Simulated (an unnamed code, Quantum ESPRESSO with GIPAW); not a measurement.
# Na₂CO₃: the ²³Na central transition at 11.7 and 23.5 T

Na₂CO₃ (space group P6₃/mmc, No. 194). The magnetic shielding tensors come from a GIPAW calculation (PBEsol, Quantum ESPRESSO), after the atoms had been relaxed in the given cell. The field gradients at the nuclei come from a PBEsol calculation by the unnamed code on the same atoms. ²³Na has spin 3/2. Drawn is its central transition under fast spinning, to second order in the quadrupolar coupling, with 1.4 ppm of broadening; dotted lines mark the isotropic shifts.

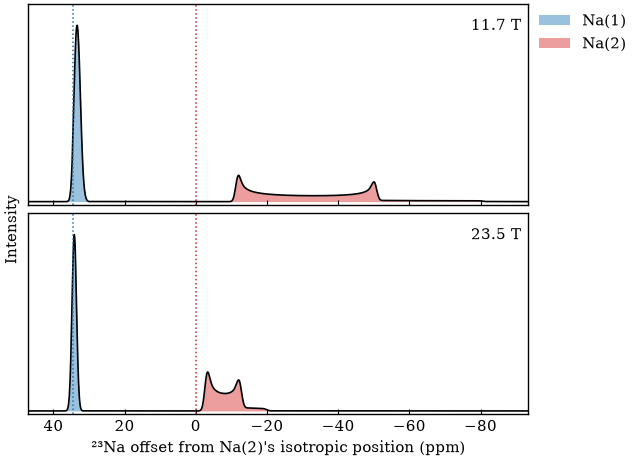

```
 site              neighbours  atoms in the computed cell  offset (ppm)  C_Q (MHz)     η
Na(1)         six O at 2.29 Å                           2          34.4       0.89  0.00
Na(2)  12 O at 2.61 to 3.30 Å                           2           0.0       4.74  0.00
```

The steps and horns of the line aren't separate sites; they belong to crystallites turned differently against the field. The second-order effect pulls the line to the right of its isotropic position, the centre of gravity of Na(2) by 32.3 ppm at 11.7 T and by 8.0 ppm at 23.5 T. In ppm it falls with the square of the field, so the width shrinks by the same factor, 4.0. Na(2) has the larger coupling and therefore the broader line of the two. NMR of Na₂CO₃ has been measured on another structure (C2/m).

Measured cost of this study's runs, whether or not they are used above (PBEsol, Na2CO3, 12 atoms, k-mesh 5×5×4), on shared hosts:

| program | run | cutoff | hardware | wall time |
| --- | --- | --- | --- | --- |
| unnamed code | SCF and fields at the nuclei | 420 eV | 4 threads of Arm Neoverse V1 | 1.5 s |

Each time is that of one step. Some steps read the files of earlier runs, which need not all be listed here.

[This study's Quantum ESPRESSO runs used a patched development version (8.0dev).]
